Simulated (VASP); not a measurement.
# TiPt3 with PBE: from relaxation to properties, part 2 of 4

Aim: relax TiPt3, then compute properties on the relaxed cell. The start is a cell from a database of measured crystal structures.

VASP 6.6.1; PBE; plane waves and PAW (Ti_sv, Pt).

So far. Step 2 (Relaxing cell and atoms (PBE)): It ends with forces that vanish by symmetry and a pressure of -0.04 GPa. The volume lies +3.7 % from that of the database's start. Step 3 (Second relaxation): It ends with forces that vanish by symmetry and a pressure of 0.07 GPa. The volume moved by under 0.01 %: the run met its threshold at the first step. The relaxed cell has a = 3.945 Å (conventional setting).

The database entry behind the starting cell is an old determination (1943), so it need not match the best structure at ambient conditions.

## 4. Density, ELF and potential (PBE)

A single point on the relaxed cell gives a clean self-consistent state, with density, ELF and potential written out.

The input, INCAR:

```
SYSTEM = TiPt3
PREC = Accurate
ENCUT = 400
EDIFF = 1E-06
NELM = 100
ISMEAR = 1
SIGMA = 0.2
LREAL = .FALSE.
ALGO = Normal
GGA = PE
NBANDS = 27
LASPH = .TRUE.
LORBIT = 11
LWAVE = .FALSE.
LCHARG = .TRUE.
ISIF = 2
LELF = .TRUE.
LVHAR = .TRUE.
```

The input, POSCAR:

```
TiPt3
1.0
    3.9446702305      0.0000000000      0.0000000000
    0.0000000000      3.9446702305      0.0000000000
    0.0000000000      0.0000000000      3.9446702305
Ti Pt
1 3
Direct
    0.0000000000      0.0000000000      0.0000000000
    0.0000000000      0.5000000000      0.5000000000
    0.5000000000      0.0000000000      0.5000000000
    0.5000000000      0.5000000000      0.0000000000
```

The input, KPOINTS:

```
Automatic mesh
0
Gamma
6 6 6
0 0 0
```

Potentials, in the order of the species: Ti_sv and Pt (PBE family, release 64).

Command:

```bash
$ mpirun -np 4 vasp_std
```

The program printed:

```text
[banner, memory and clock lines left out]
running    4 mpi-ranks, on    1 nodes
 distrk:  each k-point on    4 cores,    1 groups
 distr:  one band on    1 cores,    4 groups

 POSCAR found type information on POSCAR TiPt
 POSCAR found :  2 types and       4 ions
 LDA part: xc-table for (Slater+PW92), standard interpolation
|                                                                             |
|           W    W    AA    RRRRR   N    N  II  N    N   GGGG   !!!           |
|           W    W   A  A   R    R  NN   N  II  NN   N  G    G  !!!           |
|           W    W  A    A  R    R  N N  N  II  N N  N  G       !!!           |
|           W WW W  AAAAAA  RRRRR   N  N N  II  N  N N  G  GGG   !            |
|           WW  WW  A    A  R   R   N   NN  II  N   NN  G    G                |
|           W    W  A    A  R    R  N    N  II  N    N   GGGG   !!!           |
|                                                                             |
|     The number of bands has been changed from the values supplied in        |
|     The orbitals not found in the WAVECAR file will be initialized with     |
|     random numbers, which is usually adequate. For correlated               |
|     calculations, however, you should redo the groundstate calculation.     |
|     I found NBANDS = 27. Now, NBANDS = 28.                                  |
|                                                                             |

 POSCAR, INCAR and KPOINTS ok, starting setup
 FFT: planning ... GRIDC
 FFT: planning ... GRID_SOFT
 FFT: planning ... GRID
 WAVECAR not read
 entering main loop
       N       E                     dE             d eps       ncg     rms          rms(c)
DAV:   1     0.331359872167E+03    0.33136E+03   -0.17730E+04  1120   0.133E+03
DAV:   2    -0.721384877997E+01   -0.33857E+03   -0.32356E+03  1188   0.369E+02
DAV:   3    -0.317935392205E+02   -0.24580E+02   -0.23527E+02  1416   0.947E+01
DAV:   4    -0.327591479794E+02   -0.96561E+00   -0.96110E+00  1444   0.176E+01
DAV:   5    -0.327787442479E+02   -0.19596E-01   -0.19591E-01  1332   0.246E+00    0.207E+01
DAV:   6    -0.311313385116E+02    0.16474E+01   -0.13939E+01  1324   0.298E+01    0.150E+01
DAV:   7    -0.305114097619E+02    0.61993E+00   -0.24820E+01  1512   0.305E+01    0.998E+00
DAV:   8    -0.296715753858E+02    0.83983E+00   -0.95759E-01  1284   0.923E+00    0.432E+00
DAV:   9    -0.296119894903E+02    0.59586E-01   -0.14003E+00  1632   0.671E+00    0.290E+00
DAV:  10    -0.295346370579E+02    0.77352E-01   -0.28534E-01  1356   0.381E+00    0.331E-01
DAV:  11    -0.295381558228E+02   -0.35188E-02   -0.73324E-03  1308   0.688E-01    0.591E-01
DAV:  12    -0.295349653948E+02    0.31904E-02   -0.11584E-02  1532   0.702E-01    0.537E-02
DAV:  13    -0.295349526717E+02    0.12723E-04   -0.21444E-04  1184   0.103E-01    0.100E-02
DAV:  14    -0.295349554099E+02   -0.27382E-05   -0.11063E-05  1340   0.251E-02    0.186E-02
DAV:  15    -0.295349523372E+02    0.30727E-05   -0.11144E-05  1236   0.277E-02    0.183E-03
DAV:  16    -0.295349526485E+02   -0.31122E-06   -0.26969E-07   588   0.339E-03
   1 F= -.29534953E+02 E0= -.29539895E+02  d E =0.148264E-01
```

Elapsed: 15 s, on 4 MPI ranks of Intel Xeon Platinum 8375C at 2.90GHz (Ice Lake), shared host; peak memory 0.45 GiB; 56 s of CPU time.

OUTCAR, selected parts (step 4):

```text
The static configuration has the point symmetry O_h .

 Found     20 irreducible k-points:

   k-points           NKPTS =     20   k-points in BZ     NKDIM =     20   number of bands    NBANDS=     28

   NELECT =      42.0000    total number of electrons

 E-fermi :  11.2694

 k-point     1 :       0.0000    0.0000    0.0000
  band No.  band energies     occupation
    ...
     16       9.5982      2.00000
     17      10.6842      2.00028
     18      11.2320      1.31060
     19      11.2320      1.31060
     20      11.2320      1.31060
     21      12.5133     -0.00000
     22      12.5133     -0.00000
     23      12.8257     -0.00000
     24      12.8257     -0.00000
     25      12.8257     -0.00000
    ...

 k-point     2 :       0.1667    0.0000    0.0000
  band No.  band energies     occupation
    ...
     17      10.0606      2.00000
     18      10.0606      2.00000
     19      10.3721      2.00000
     20      11.1883      1.62756
     21      11.2328      1.30355
     22      12.1880     -0.00000
     23      12.1880     -0.00000
     24      12.3593     -0.00000
     25      12.4612     -0.00000
     26      13.0948     -0.00000
    ...

  Total        0.0244632      0.0244632      0.0244632      0.0000000     -0.0000000      0.0000000
  in kB        0.6385460      0.6385460      0.6385460      0.0000000     -0.0000000      0.0000000
  external PRESSURE =       0.6385460 kB  Pullay stress =       0.0000000 kB

  FREE ENERGIE OF THE ION-ELECTRON SYSTEM (eV)
  ---------------------------------------------------
  free  energy   TOTEN  =       -29.5349526485 eV

  energy  without entropy=      -29.5497789997  energy(sigma->0) =      -29.53989477

[... 9 parts as in an earlier step ...]

[... 5 further parts left out ...]
```

Numbers from this step:

| Property | Result |
| --- | --- |
| SCF cycles | 16 |
| bands | 28 |
| pressure | 0.06385 GPa |

Valence electrons inside each PAW sphere by angular momentum. Sphere charges, by row:

```csv
atom,s (e),p (e),d (e),tot (e)
Ti1,2.205,6.149,1.761,10.12
Pt2,0.683,0.64,8.043,9.366
Pt3,0.683,0.64,8.043,9.366
Pt4,0.683,0.64,8.043,9.366
```

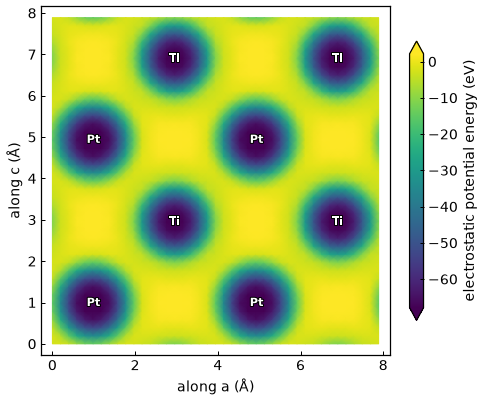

Electrostatic potential energy in the ac plane at fractional y = 0.000, with atoms of Ti and Pt within 0.2 Å of it. With pseudopotentials it is smooth inside the atoms' cores, unlike the true potential. The map starts off the cell's origin, so that atoms lie inside it.

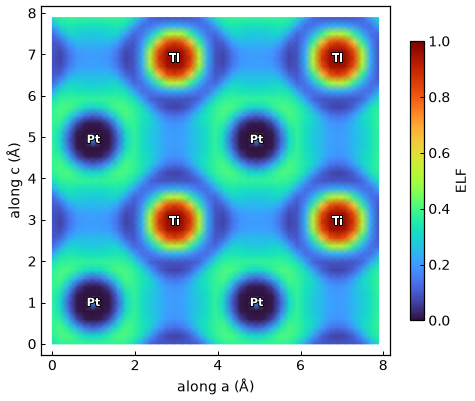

ELF in the ac plane at fractional y = 0.000, with atoms of Ti and Pt within 0.2 Å of it. It is the smooth field of the valence electrons, not physical close to the nuclei. The map starts off the cell's origin, so that atoms lie inside it.

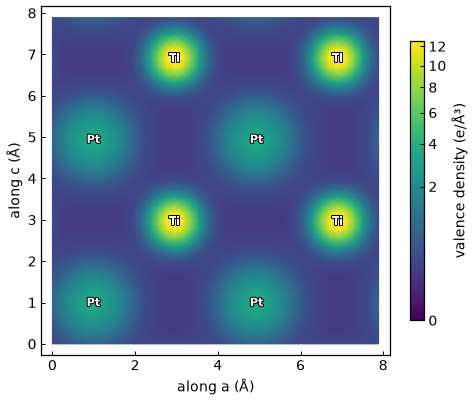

Valence density in the ac plane at fractional y = 0.000, with atoms of Ti and Pt within 0.2 Å of it. It is the smooth field of the valence electrons, not physical close to the nuclei. The map starts off the cell's origin, so that atoms lie inside it. The colour scale is stretched toward low values.

In this run the pressure is 0.06 GPa, small enough to go on.

## 5. Band structure (PBE)

The mesh alone shows little of the dispersion and can miss band extrema, so KPOINTS_OPT adds a path through the symmetry points after the self-consistent cycle.

The input, INCAR:

```
SYSTEM = TiPt3
PREC = Accurate
ENCUT = 400
EDIFF = 1E-06
NELM = 100
ISMEAR = 1
SIGMA = 0.2
LREAL = .FALSE.
ALGO = Normal
GGA = PE
NBANDS = 35
LASPH = .TRUE.
LORBIT = 11
LWAVE = .FALSE.
LCHARG = .FALSE.
KPAR = 4
```

POSCAR is that of step 4.

KPOINTS is that of step 4.

The input, KPOINTS_OPT:

```
Line mode
16
Line-mode
Reciprocal
  0.00000000   0.00000000   0.00000000 GAMMA
  0.00000000   0.50000000   0.00000000 X

  0.00000000   0.50000000   0.00000000 X
  0.50000000   0.50000000   0.00000000 M

  0.50000000   0.50000000   0.00000000 M
  0.00000000   0.00000000   0.00000000 GAMMA

  0.00000000   0.00000000   0.00000000 GAMMA
  0.50000000   0.50000000   0.50000000 R

  0.50000000   0.50000000   0.50000000 R
  0.00000000   0.50000000   0.00000000 X

  0.50000000   0.50000000   0.00000000 M
  0.50000000   0.50000000   0.50000000 R
```

Command:

```bash
$ mpirun -np 4 vasp_std
```

The program printed:

```text
[... set-up lines as in an earlier step ...]
 entering main loop
       N       E                     dE             d eps       ncg     rms          rms(c)
DAV:   1     0.314263468914E+03    0.31426E+03   -0.16792E+04  1400   0.107E+03
DAV:   2    -0.130629674540E+02   -0.32733E+03   -0.30530E+03  1452   0.303E+02
DAV:   3    -0.322155464930E+02   -0.19153E+02   -0.18547E+02  1692   0.756E+01
DAV:   4    -0.327626774491E+02   -0.54713E+00   -0.54489E+00  1660   0.119E+01
DAV:   5    -0.327789617536E+02   -0.16284E-01   -0.16281E-01  1682   0.205E+00    0.207E+01
DAV:   6    -0.311328065940E+02    0.16462E+01   -0.86887E+00  1496   0.238E+01    0.151E+01
DAV:   7    -0.305113842911E+02    0.62142E+00   -0.22209E+01  1527   0.245E+01    0.101E+01
DAV:   8    -0.296582638028E+02    0.85312E+00   -0.83235E-01  1480   0.778E+00    0.418E+00
DAV:   9    -0.296217128207E+02    0.36551E-01   -0.12779E+00  1914   0.517E+00    0.305E+00
DAV:  10    -0.295345620277E+02    0.87151E-01   -0.31881E-01  1614   0.337E+00    0.335E-01
DAV:  11    -0.295394728627E+02   -0.49108E-02   -0.12429E-02  1607   0.720E-01    0.703E-01
DAV:  12    -0.295349699937E+02    0.45029E-02   -0.11819E-02  1731   0.605E-01    0.403E-02
DAV:  13    -0.295349537411E+02    0.16253E-04   -0.18332E-04  1655   0.810E-02    0.127E-02
DAV:  14    -0.295349530926E+02    0.64850E-06   -0.13737E-05  1602   0.197E-02    0.136E-02
DAV:  15    -0.295349525799E+02    0.51273E-06   -0.43396E-06  1485   0.154E-02
   1 F= -.29534953E+02 E0= -.29539897E+02  d E =0.148347E-01
 Start KPOINTS_OPT (optional k-point list driver)
k-point batch [1-20\96]
       N       E                     dE             ncg
DAV:   1     0.720713643796E+04   -0.46242E+04     1400
DAV:   2     0.693191809541E+03   -0.65139E+04     1427
DAV:   3     0.296613787412E+03   -0.39658E+03     1665
DAV:   4     0.285340397720E+03   -0.11273E+02     1698
DAV:   5     0.285063349252E+03   -0.27705E+00     1640
DAV:   6     0.285054337861E+03   -0.90114E-02     1701
DAV:   7     0.285053974511E+03   -0.36335E-03     1720
DAV:   8     0.285053957476E+03   -0.17035E-04     1566
DAV:   9     0.285053956782E+03   -0.69399E-06     1221
[...]
k-point batch [81-96\96]
       N       E                     dE             ncg
DAV:   1     0.924786431709E+04   -0.16489E+05     1120
DAV:   2     0.419852268422E+04   -0.50493E+04     1184
DAV:   3     0.391369545860E+04   -0.28483E+03     1404
DAV:   4     0.390605564039E+04   -0.76398E+01     1292
DAV:   5     0.390587033106E+04   -0.18531E+00     1333
DAV:   6     0.390586460282E+04   -0.57282E-02     1389
DAV:   7     0.390586438934E+04   -0.21348E-03     1399
DAV:   8     0.390586438050E+04   -0.88418E-05     1264
DAV:   9     0.390586438011E+04   -0.39606E-06     1007
```

The job ended after 39 s (4 MPI ranks; peak memory 0.75 GiB).

From OUTCAR (step 5):

```text
   k-points           NKPTS =     20   k-points in BZ     NKDIM =     20   number of bands    NBANDS=     35

   NELECT =      42.0000    total number of electrons

 E-fermi :  11.2695

 k-point     1 :       0.0000    0.0000    0.0000
  band No.  band energies     occupation
    ...
     16       9.5981      2.00000
     17      10.6842      2.00028
     18      11.2319      1.31161
     19      11.2319      1.31161
     20      11.2319      1.31161
     21      12.5135     -0.00000
     22      12.5135     -0.00000
     23      12.8257     -0.00000
     24      12.8257     -0.00000
     25      12.8257     -0.00000
    ...

  Total        0.0226539      0.0226539      0.0226539      0.0000000     -0.0000000      0.0000000
  in kB        0.5913173      0.5913173      0.5913173      0.0000000     -0.0000000      0.0000000
  external PRESSURE =       0.5913173 kB  Pullay stress =       0.0000000 kB

  FREE ENERGIE OF THE ION-ELECTRON SYSTEM (eV)
  ---------------------------------------------------
  free  energy   TOTEN  =       -29.5349525799 eV

  energy  without entropy=      -29.5497872391  energy(sigma->0) =      -29.53989747

[... 8 parts as in an earlier step ...]

[... 9 further parts left out ...]
```

Spin-orbit coupling is off here; with elements this heavy it splits and shifts levels by tenths of an eV or more.

This step gave:

* SCF cycles: 15
* bands: 35
* pressure: 0.05913 GPa

The electronic bands at the labelled points (eV, zero at the Fermi level; # counts the bands kept):

```csv
point,#14,#15,#16,#17,#18,#19,#20,#21
Γ,-0.04,-0.04,-0.04,1.24,1.24,1.56,1.56,1.56
X,-2.60,-2.54,-1.38,-0.26,-0.26,-0.03,0.39,0.66
M,-3.02,-2.37,-2.26,-2.20,0.14,0.14,0.29,1.36
Γ,-0.04,-0.04,-0.04,1.24,1.24,1.56,1.56,1.56
R,-0.67,-0.67,-0.67,-0.51,-0.51,-0.51,1.06,1.06
X,-2.60,-2.54,-1.38,-0.26,-0.26,-0.03,0.39,0.66
jump to M,-3.02,-2.37,-2.26,-2.20,0.14,0.14,0.29,1.36
R,-0.67,-0.67,-0.67,-0.51,-0.51,-0.51,1.06,1.06
```

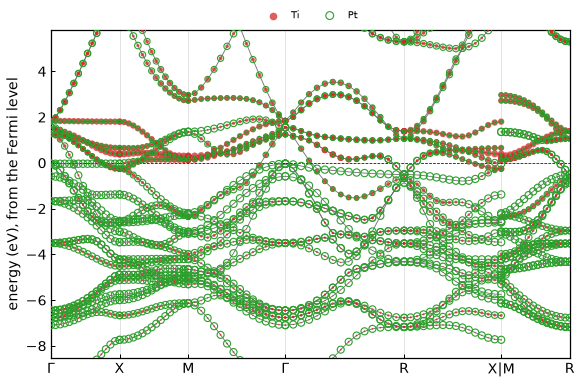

Electronic bands along the path; dots are coloured as in the legend, and their area grows with the weight.

There is no gap at this level.

## 6. Total and projected DOS (PBE)

A density of states needs more k-points than a total energy; ISMEAR = -5 takes tetrahedra, and LORBIT projects the states on the PAW spheres. The mesh is finer than in the run before.

Changes to INCAR since step 5:

```diff
@@ -5,3 +5,3 @@
 NELM = 100
-ISMEAR = 1
+ISMEAR = -5
 SIGMA = 0.2
@@ -16 +16,2 @@
 KPAR = 4
+NEDOS = 2001
```

POSCAR is that of step 5.

The input, KPOINTS:

```
Automatic mesh
0
Gamma
8 8 8
0 0 0
```

Command:

```bash
$ mpirun -np 4 vasp_std
```

The program printed:

```text
[... set-up lines as in an earlier step ...]
 entering main loop
       N       E                     dE             d eps       ncg     rms          rms(c)
DAV:   1     0.310164373900E+03    0.31016E+03   -0.16937E+04  2450   0.106E+03
DAV:   2    -0.134955034891E+02   -0.32366E+03   -0.30278E+03  2497   0.301E+02
DAV:   3    -0.322313923622E+02   -0.18736E+02   -0.18186E+02  3007   0.750E+01
DAV:   4    -0.327629435752E+02   -0.53155E+00   -0.52981E+00  2988   0.116E+01
DAV:   5    -0.327757318368E+02   -0.12788E-01   -0.12787E-01  3028   0.185E+00    0.207E+01
DAV:   6    -0.311121221394E+02    0.16636E+01   -0.85730E+00  2585   0.239E+01    0.149E+01
DAV:   7    -0.305046078207E+02    0.60751E+00   -0.23399E+01  2682   0.245E+01    0.101E+01
DAV:   8    -0.296571717953E+02    0.84744E+00   -0.83617E-01  2634   0.777E+00    0.412E+00
DAV:   9    -0.296242069997E+02    0.32965E-01   -0.11666E+00  3378   0.502E+00    0.262E+00
DAV:  10    -0.295449490048E+02    0.79258E-01   -0.26228E-01  2859   0.315E+00    0.329E-01
DAV:  11    -0.295504971411E+02   -0.55481E-02   -0.19534E-02  2933   0.570E-01    0.688E-01
DAV:  12    -0.295450498446E+02    0.54473E-02   -0.17515E-02  3105   0.594E-01    0.573E-02
DAV:  13    -0.295450390263E+02    0.10818E-04   -0.18044E-04  2810   0.812E-02    0.336E-02
DAV:  14    -0.295450379173E+02    0.11089E-05   -0.69029E-06  2990   0.185E-02    0.320E-02
DAV:  15    -0.295450351649E+02    0.27524E-05   -0.20671E-05  2553   0.282E-02    0.888E-03
DAV:  16    -0.295450355034E+02   -0.33846E-06   -0.14055E-06  1966   0.535E-03
   1 F= -.29545036E+02 E0= -.29545036E+02  d E =0.000000E+00
 -----------------------------------------------------------------------------
|                                                                             |
|           W    W    AA    RRRRR   N    N  II  N    N   GGGG   !!!           |
|           W    W   A  A   R    R  NN   N  II  NN   N  G    G  !!!           |
|           W    W  A    A  R    R  N N  N  II  N N  N  G       !!!           |
|           W WW W  AAAAAA  RRRRR   N  N N  II  N  N N  G  GGG   !            |
|           WW  WW  A    A  R   R   N   NN  II  N   NN  G    G                |
|           W    W  A    A  R    R  N    N  II  N    N   GGGG   !!!           |
|                                                                             |
|     Tetrahedron method does not include variations of the Fermi             |
|     occupations, so forces and stress will be inaccurate. We suggest        |
|     using a different smearing scheme ISMEAR = 1 or 2 for metals in         |
|     relaxations.                                                            |
|                                                                             |
 -----------------------------------------------------------------------------
```

Wall time 23 s (4 MPI ranks); peak memory 0.72 GiB; 84 s of CPU time.

OUTCAR, selected parts (step 6):

```text
   k-points           NKPTS =     35   k-points in BZ     NKDIM =     35   number of bands    NBANDS=     35

   NELECT =      42.0000    total number of electrons

 E-fermi :  11.2683

 k-point     1 :       0.0000    0.0000    0.0000
  band No.  band energies     occupation
    ...
     16       9.6062      2.00000
     17      10.6908      2.00000
     18      11.2417      2.00000
     19      11.2417      2.00000
     20      11.2417      2.00000
     21      12.5212     -0.22517
     22      12.5212      0.00000
     23      12.8264      0.00000
     24      12.8264      0.00000
     25      12.8264      0.00000
    ...

  Total        0.0778328      0.0778328      0.0778328     -0.0000000      0.0000000     -0.0000000
  in kB        2.0316146      2.0316146      2.0316146     -0.0000000      0.0000000     -0.0000000
  external PRESSURE =       2.0316146 kB  Pullay stress =       0.0000000 kB

  FREE ENERGIE OF THE ION-ELECTRON SYSTEM (eV)
  ---------------------------------------------------
  free  energy   TOTEN  =       -29.5450355034 eV

  energy  without entropy=      -29.5450355034  energy(sigma->0) =      -29.54503550

[... 7 parts as in an earlier step ...]

[... 10 further parts left out ...]
```

With tetrahedra the forces and stress of a metal are not exact derivatives of the energy.

Numbers from this step:

- SCF cycles: 16
- irreducible k-points: 35
- free energy (TOTEN): -29.55 eV
- pressure: 0.2032 GPa
- DOS at the Fermi level: 1.042 states/eV/cell

The density of states has structure finer than the step of the table below, so its rows give means over 1 eV, whole bins alone (the curve runs from -12.0 to 1.34 eV). Peaks (eV: height): total -3.4: 8.69, -2.4: 8.65, 0.4: 13.3, 0.9: 9.02; Pt d -5.7: 4.97, -4.4: 6.06, -3.4: 6.94, -2.4: 6.94; Ti d 0.4: 7.87, 0.9: 4.34; Pt p -4.0: 0.447, -2.5: 0.436, -1.7: 0.691, 0.4: 0.539; Pt s -7.1: 0.681, -6.3: 0.923, -4.0: 0.176, 0.9: 0.316.

States under -12.0 eV and over 1.3 eV are left out. The density of states by energy, zero at the Fermi level; means over each step; values in states/eV/cell:

```
energy (eV)   total     Pt d     Ti d    Pt p    Pt s     Ti s
        -11       0        0        0       0       0        0
        -10  0.0344   3.5e-4        0  5.7e-4  0.0222  0.00186
         -9   0.293  0.00929   2.8e-4  0.0130   0.177   0.0134
         -8   0.707   0.0830  0.00372  0.0485   0.374   0.0183
         -7    1.72    0.758   0.0514  0.0782   0.497   0.0239
         -6    6.27     4.31    0.216   0.247   0.509   0.0907
         -5    4.66     3.59    0.135   0.264  0.0741   0.0162
         -4    5.76     4.39    0.233   0.352   0.139  0.00890
         -3    6.61     5.19    0.460   0.291   0.116  0.00632
         -2    4.95     3.58    0.414   0.407  0.0747   0.0211
         -1    2.47     1.87    0.197   0.183  0.0268   0.0109
          0    4.04     1.25     2.20   0.175  0.0278  0.00399
```

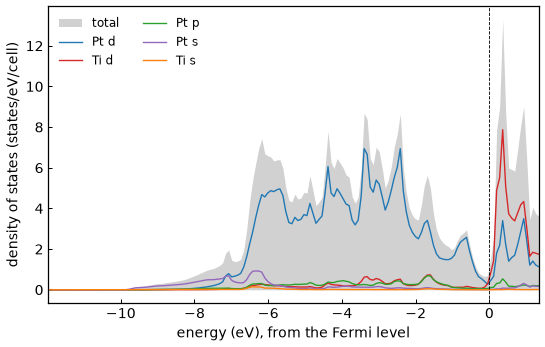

Density of states against energy.

The finer mesh and the other smearing move the Fermi level by -0.00 eV from the 6×6×6 run, a small shift, which tests the Fermi level alone. Of the states within 0.3 eV of the Fermi level, the largest shares in the PAW spheres are Ti d 56 % and Pt d 29 %. The rest lies in smaller channels or between the spheres.

(Continued in part 3 of 4.)

[Lines on the potential files, build, host, timing and source positions are cut from VASP's logs without a mark.]

[Logs are printed without paths, hosts, clocks, repeated set-up lines and the standing remarks that a program may print on its own settings, such as how far it seeks lower states.]

[Hosts, paths, dates, database ids (printed as entryN), source tags and the programs' standing remarks are cut or masked in the printed files.]

[A measured line is paired with the nearest computed mode of its activity, which favours agreement.]

[In band tables of VASP the shares of atoms and orbitals are scaled to a sum of 1 inside the atoms' spheres.]
